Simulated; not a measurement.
# Bi2Te2Se (R-3m): the gap up the ladder of methods

Aim: the gap of Bi2Te2Se (R-3m) at several levels of theory on one structure, with the time that each takes.

Method: density functionals, hybrids and G0W0, plane waves, PAW.

**What was measured.**

- Gap 300 meV: optical gap edge estimated from in-plane optical conductivity; infrared reflectance with Kramers-Kronig analysis; 295 K; bulk crystal (freshly cleaved floating-zone single crystal) (“Optical properties of Bi2Te2Se at ambient and high pressure”, 2012, arxiv:1209.3593).

- Gap 285 meV: optical gap from Tauc-Lorentz fit to transmission; infrared transmission; 295 K; bulk crystal (cleaved flakes of floating-zone crystal, about 0.8-9 um thick) (“Optical properties of Bi2Te2Se at ambient and high pressure”, 2012, arxiv:1209.3593).

- Gap 0.26 eV: direct optical gap at x=1, from extrapolated squared Kubelka-Munk function; diffuse reflectance FT-IR; 300 K; powder (finely ground melt-grown ingot, not fully ordered on the chalcogen sites) (“Two Band Model Interpretation of the p to n Transition in Ternary Tetradymite Topological Insulators”, 2015, arxiv:1506.05524).

Most raw output is cut from this account.

In doubt: masses and optical values from hybrid runs of this build are listed as unsure (steps 8, 9), which bears on the screening that GW takes from such a start.

### 1. The structure

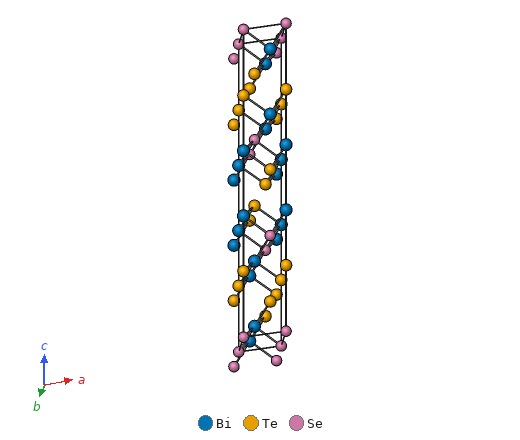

Start, viewed from a free direction; bismuth blue, tellurium orange, selenium pink. 1×2×1 cells are drawn. This picture shows the conventional cell, with its axes. Bonds to atoms that aren't drawn are left out. Some periodic images of atoms are drawn too.

As a file:

```cif
data_structure
_symmetry_space_group_name_H-M 'P 1'
_symmetry_Int_Tables_number 1
_cell_length_a 10.3030
_cell_length_b 10.3030
_cell_length_c 10.3030
_cell_angle_alpha 24.128
_cell_angle_beta 24.128
_cell_angle_gamma 24.128
_cell_volume 160.60
loop_
_atom_site_label
_atom_site_type_symbol
_atom_site_fract_x
_atom_site_fract_y
_atom_site_fract_z
_atom_site_occupancy
Bi1 Bi 0.60583 0.60583 0.60583 1
Bi2 Bi 0.39417 0.39417 0.39417 1
Te3 Te 0.21441 0.21441 0.21441 1
Te4 Te 0.78559 0.78559 0.78559 1
Se5 Se 0.00000 0.00000 0.00000 1
```

Geometry: measured lattice cell, ions relaxed with r2SCAN; the structure entry is the Materials Project's. The runs that relaxed it are not among those shown. Spin-orbit coupling is left out unless a step names it. The default PAW set here is soft_2. Its files were made with PBE.

### 2. LDA on the 6×6×6 mesh

This step: DFT, LDA, plane waves, PAW.

Contents of input.yaml:

```yaml
crystal:
  lattice:
    - [2.15335, 1.243237, 9.998467]
    - [-2.15335, 1.243237, 9.998467]
    - [0.0, -2.486474, 9.998467]
  atoms:
    - { symbol: Bi, position: [0.6058320132, 0.6058320132, 0.6058320132] }
    - { symbol: Bi, position: [0.3941679868, 0.3941679868, 0.3941679868] }
    - { symbol: Te, position: [0.2144078156, 0.2144078156, 0.2144078156] }
    - { symbol: Te, position: [0.7855921844, 0.7855921844, 0.7855921844] }
    - { symbol: Se, position: [0.0, 0.0, 0.0] }
kpoints:
  mp_grid: { grid: [6, 6, 6] }
  band_path:
    path:
      - [0.0, 0.0, 0.0]
      - [0.5, 0.5, 0.5]
      - [0.82302594, 0.17697406, 0.5]
      - [0.50000002, -0.1769741, 0.17697408]
      - [0.50000001, -2.0e-08, 2.0e-08]
      - [0.33848706, -0.33848706, 0.0]
      - [0.66151298, -2.0e-08, 0.33848704]
      - [0.50000002, -1.0e-08, 0.49999998]
    npoints: 1
hamiltonian:
  xc: lda
scf:
  occupations: { method: fixed }
  n_extra_bands: 5
output:
  eigenvalues: true
  forces: true
  stress: true
```

The run is started by

```bash
$ dft run input.yaml --threads 3 --pin off --max-ram 92160MiB --backend cuda --events-out ev --progress --plain --runs-dir out --devices 1 --max-vram 13GiB  # rebuilt from the run's record
```

Elapsed: 6.3 s, on 1 × NVIDIA H100 80GB HBM3 (shared by 6 runs) with 3 threads of AMD EPYC 7R13 (Zen 3), shared host; peak memory 0.97 GiB; 6.9 s of CPU time.

This step gave:

| Property | Result |
| --- | --- |
| pressure | -1.508 GPa |
| gap | 0.01571 eV |
| valence top at | Γ |
| conduction bottom at | Γ |
| least direct gap | 0.01571 eV |

Over mesh and listed points the gap is 0.016 eV, direct, at k = Γ. A gap this narrow can be one between bands that have crossed; their order was not checked.

### 3. r2SCAN on the 6×6×6 mesh

Levels along a band path and on the mesh show where this functional puts the band edges.

This step: DFT, r2SCAN, plane waves, PAW.

Contents of input.yaml:

```yaml
crystal:
  lattice:
    - [2.15335, 1.243237, 9.998467]
    - [-2.15335, 1.243237, 9.998467]
    - [0.0, -2.486474, 9.998467]
  atoms:
    - { symbol: Bi, position: [0.6058320132, 0.6058320132, 0.6058320132] }
    - { symbol: Bi, position: [0.3941679868, 0.3941679868, 0.3941679868] }
    - { symbol: Te, position: [0.2144078156, 0.2144078156, 0.2144078156] }
    - { symbol: Te, position: [0.7855921844, 0.7855921844, 0.7855921844] }
    - { symbol: Se, position: [0.0, 0.0, 0.0] }
kpoints:
  mp_grid: { grid: [6, 6, 6] }
  band_path:
    path:
      - [[0.0, 0.0, 0.0], [0.5, 0.5, 0.5], [0.82302594, 0.17697406, 0.5]]
      - [[0.50000002, -0.1769741, 0.17697408], [0.50000001, -2.0e-08, 2.0e-08], [0.0, 0.0, 0.0], [0.33848706, -0.33848706, 0.0]]
      - [[0.66151298, -2.0e-08, 0.33848704], [0.50000002, -1.0e-08, 0.49999998], [0.0, 0.0, 0.0]]
    npoints: 10
hamiltonian:
  xc: r2scan
scf:
  occupations: { method: fermi_dirac, width: 0.02 }
  n_extra_bands: 5
output:
  eigenvalues: true
  forces: true
  stress: true
  write_density: true
  write_potential: true
  elf: true
  volumetric_format: npy
```

The job ended after 16 s (1 × NVIDIA H100 80GB HBM3 (shared by 6 runs) with 3 threads; peak memory 1.3 GiB).

This step gave:

* pressure: 1.637 GPa
* filled bands: 39
* gap: 0.3501 eV
* valence top at: Γ
* conduction bottom at: Γ
* least direct gap: 0.3501 eV

Over mesh and path the gap is 0.350 eV, direct, at k = Γ. r2SCAN gives 0.350 eV and LDA 0.016 eV. A gap under 0.1 eV (LDA) can be one between bands that have crossed; their order was not checked, so no difference is formed.

### 4. r2SCAN+SOC on the 6×6×6 mesh

This run has two-component orbitals with spin-orbit coupling.

This step: DFT, r2SCAN with spin-orbit coupling, plane waves, PAW.

input.yaml, the sections that differ from step 3:

```yaml
kpoints:
  mp_grid: { grid: [6, 6, 6] }
  band_path:
    path:
      - [0.0, 0.0, 0.0]
      - [0.5, 0.5, 0.5]
      - [0.82302594, 0.17697406, 0.5]
      - [0.50000002, -0.1769741, 0.17697408]
      - [0.50000001, -2.0e-08, 2.0e-08]
      - [0.33848706, -0.33848706, 0.0]
      - [0.66151298, -2.0e-08, 0.33848704]
      - [0.50000002, -1.0e-08, 0.49999998]
    npoints: 1
scf:
  occupations: { method: fermi_dirac, width: 0.02 }
  n_extra_bands: 10
magnetization:
  noncollinear: true
  spin_orbit: true
output:
  eigenvalues: true
  forces: true
  stress: true
# crystal, hamiltonian: as in step 3
```

The job ended after 18 s (1 × NVIDIA H100 80GB HBM3 (shared by 6 runs) with 3 threads; peak memory 1.4 GiB).

This step gave:

- pressure: 1.976 GPa
- gap: 0.3414 eV
- valence top at: k = (0.333, -0.500, -0.500)
- conduction bottom at: k = (0.167, 0.167, 0.167)
- least direct gap: 0.4349 eV

Over mesh and listed points the gap is 0.341 eV, from k = (0.333, -0.500, -0.500) to k = (0.167, 0.167, 0.167). The least direct gap found is 0.435 eV, at k = (0.167, 0.167, 0.167). r2SCAN+SOC against r2SCAN: 0.341 − 0.350 = −0.009 eV. Mesh, set of files and cutoff are the same, but the valence top and conduction bottom lie at other k points, so this need not be the shift of one pair of states. The spin-orbit run sees mesh and listed points alone, so its gap is an upper bound: the coupling can move an edge off these points, and the change over the zone, its sign included where it is small, is not known.

### 5. HSE06 on the 4×4×4 mesh

HSE06 mixes in a quarter of exact exchange at short range.

This step: DFT, HSE06, plane waves, PAW.

Edit input.yaml of step 4 so:

```diff
@@ -12,3 +12,3 @@
 kpoints:
-  mp_grid: { grid: [6, 6, 6] }
+  mp_grid: { grid: [4, 4, 4] }
   band_path:
@@ -25,12 +25,7 @@
 hamiltonian:
-  xc: r2scan
+  xc: hse06
 scf:
-  occupations: { method: fermi_dirac, width: 0.02 }
-  n_extra_bands: 10
-magnetization:
-  noncollinear: true
-  spin_orbit: true
+  occupations: { method: fixed }
+  n_extra_bands: 5
 output:
   eigenvalues: true
-  forces: true
-  stress: true
```

Wall time 39 s (1 × NVIDIA H100 80GB HBM3 (shared by 6 runs) with 3 threads); peak memory 1.8 GiB.

Numbers from this step:

```
gap                     : 0.4710 eV
valence top at          : Γ
conduction bottom at    : Γ
least direct gap        : 0.4710 eV
exact-exchange fraction : 0.25
```

Over mesh and listed points the gap is 0.471 eV, direct, at k = Γ. HSE06 gives 0.471 eV and LDA 0.016 eV. A gap under 0.1 eV (LDA) can be one between bands that have crossed; their order was not checked, so no difference is formed.

### 6. PBE0 on the 4×4×4 mesh

PBE0 mixes in a quarter of exact exchange at all distances.

This step: DFT, PBE0, plane waves, PAW.

Edit input.yaml of step 5 so:

```diff
@@ -25,3 +25,3 @@
 hamiltonian:
-  xc: hse06
+  xc: pbe0
 scf:
```

The job ended after 29 s (1 × NVIDIA H100 80GB HBM3 (shared by 6 runs) with 3 threads; peak memory 1.8 GiB).

Numbers from this step:

- gap: 0.9784 eV
- valence top at: Γ
- conduction bottom at: Γ
- least direct gap: 0.9784 eV
- exact-exchange fraction: 0.25

Over mesh and listed points the gap is 0.978 eV, direct, at k = Γ. PBE0 against HSE06: 0.978 − 0.471 = +0.507 eV, with the same mesh, files and cutoff, and both edges at the same k points.

### 7. G0W0@r2SCAN, 4×4×4 mesh, 955 empty bands, screening to 190 eV

G0W0 replaces the xc potential by a self-energy built once from the orbitals of the start. Levels are corrected in the window of bands that the input names, at points of the mesh.

This step: G0W0 on r2SCAN, plane waves, PAW.

Contents of input.yaml:

```yaml
crystal:
  lattice:
    - [2.15335, 1.243237, 9.998467]
    - [-2.15335, 1.243237, 9.998467]
    - [0.0, -2.486474, 9.998467]
  atoms:
    - { symbol: Bi, position: [0.6058320132, 0.6058320132, 0.6058320132] }
    - { symbol: Bi, position: [0.3941679868, 0.3941679868, 0.3941679868] }
    - { symbol: Te, position: [0.2144078156, 0.2144078156, 0.2144078156] }
    - { symbol: Te, position: [0.7855921844, 0.7855921844, 0.7855921844] }
    - { symbol: Se, position: [0.0, 0.0, 0.0] }
kpoints:
  mp_grid: { grid: [4, 4, 4] }
hamiltonian:
  xc: r2scan
scf:
  occupations: { method: fixed }
gw:
  n_empty_bands: 955
  ecut_chi: 190.0
  qp_bands: [v2, c2]
  qp_kpoints: band_edges
  screening: { model: contour_deformation }
```

It took 2.5 min on 1 × NVIDIA H100 80GB HBM3 (shared by 6 runs) with 3 threads; peak memory 5.4 GiB; 4.4 min of CPU time.

Numbers from this step:

```
bands summed                                    : 994
RPA ε∞ on this mesh (eigenvalues)               : 24.42, 24.42, 32.23
plane waves in the screening matrix             : 971
G0W0 gap over the corrected points              : 0.5104 eV
k of the valence top                            : 0, 0, 0
k of the conduction bottom                      : 0, 0, 0
starting gap on the mesh                        : 0.3518 eV
Z at the valence top                            : 0.7686
Z at the conduction bottom                      : 0.7866
least direct G0W0 gap over the corrected points : 0.5104 eV
```

Over 6 of 13 irreducible mesh points the G0W0 gap is 0.510 eV, direct, at k = Γ. The r2SCAN gap of this run on the mesh is 0.352 eV. The two states that bound the G0W0 gap lie that far apart at the start, so the correction of the gap is 0.510 − 0.352 = +0.158 eV.

### 8. G0W0@HSE06, 4×4×4 mesh, 443 empty bands, screening to 114 eV

This step: G0W0 on HSE06, plane waves, PAW.

Edit input.yaml of step 7 so:

```diff
@@ -14,3 +14,3 @@
 hamiltonian:
-  xc: r2scan
+  xc: hse06
 scf:
@@ -18,4 +18,4 @@
 gw:
-  n_empty_bands: 955
-  ecut_chi: 190.0
+  n_empty_bands: 443
+  ecut_chi: 114
   qp_bands: [v2, c2]
```

Wall time 2.6 min (1 × NVIDIA H100 80GB HBM3 (shared by 6 runs) with 3 threads); peak memory 2.6 GiB.

Numbers from this step:

| Item | Value |
| --- | --- |
| bands summed | 482 |
| RPA ε∞ on this mesh (eigenvalues) | 20.63, 20.63, 23.23 |
| plane waves in the screening matrix | 449 |
| G0W0 gap over the corrected points | 0.4763 eV |
| k of the valence top | 0, 0, 0 |
| k of the conduction bottom | 0, 0, 0 |
| starting gap on the mesh | 0.4709 eV |
| Z at the valence top | 0.7815 |
| Z at the conduction bottom | 0.7977 |
| least direct G0W0 gap over the corrected points | 0.4763 eV |

Over 6 of 13 irreducible mesh points the G0W0 gap is 0.476 eV, direct, at k = Γ. The HSE06 gap of this run on the mesh is 0.471 eV. The two states that bound the G0W0 gap lie that far apart at the start, so the correction of the gap is 0.476 − 0.471 = +0.005 eV. G0W0@HSE06 against G0W0@r2SCAN with 482 bands (a further run, in the table below): 0.476 − 0.439 = +0.037 eV. The runs also differ in plane-wave cutoff (500 eV and 420 eV), so how much of this comes from the start alone is not known.

### 9. G0W0@PBE0, 4×4×4 mesh, 443 empty bands, screening to 114 eV

This step: G0W0 on PBE0, plane waves, PAW.

Edit input.yaml of step 8 so:

```diff
@@ -14,3 +14,3 @@
 hamiltonian:
-  xc: hse06
+  xc: pbe0
 scf:
```

The job ended after 2.2 min (1 × NVIDIA H100 80GB HBM3 (shared by 6 runs) with 3 threads; peak memory 2.6 GiB; 3.4 min of CPU time).

Numbers from this step:

```yaml
bands_summed: 482
rpa_eps_infinity_on_this_mesh_eigenvalues: 14.28, 15.78, 15.78
plane_waves_in_the_screening_matrix: 449
g0w0_gap_over_the_corrected_points: 0.5887 eV
k_of_the_valence_top: 0, 0, 0
k_of_the_conduction_bottom: 0, 0, 0
starting_gap_on_the_mesh: 0.9783 eV
z_at_the_valence_top: 0.7960
z_at_the_conduction_bottom: 0.8102
least_direct_g0w0_gap_over_the_corrected_points: 0.5887 eV
```

Over 6 of 13 irreducible mesh points the G0W0 gap is 0.589 eV, direct, at k = Γ. The PBE0 gap of this run on the mesh is 0.978 eV. The two states that bound the G0W0 gap lie that far apart at the start, so the correction of the gap is 0.589 − 0.978 = −0.389 eV. G0W0@PBE0 against G0W0@HSE06 with 482 bands: 0.589 − 0.476 = +0.113 eV, with the same mesh, files and cutoffs, and both edges at the same k points. The program's warnings for this run: coarse exchange mesh.

(Part 1 of 2 ends here.)

[Paths, hosts, dates, memory and timing lines, banners, echoed tables and standing remarks are left out of the program output.]

[Logs are printed without paths, hosts, clocks, repeated set-up lines and the standing remarks that a program may print on its own settings, such as how far it seeks lower states.]

[Runs of the session that timed out or met a known fault of the program may be left out.]

[Cells called generated may have been cut or substituted from an entry of the Crystallography Open Database or the Materials Project.]

[Hosts, paths, dates, database ids (printed as entryN), source tags and the programs' standing remarks are cut or masked in the printed files.]

[Where an RPA ε∞ is given, it is that of the G0W0 mesh and is not shown converged in it. Names of k-points follow the symmetry that the program found, which can be lower than the space group named. Band edges on a path are those of the sampled points; other points can move an edge, and change direct to indirect where valleys lie close.]

[Hybrid gaps are those of their k-mesh and are not shown converged in it.]
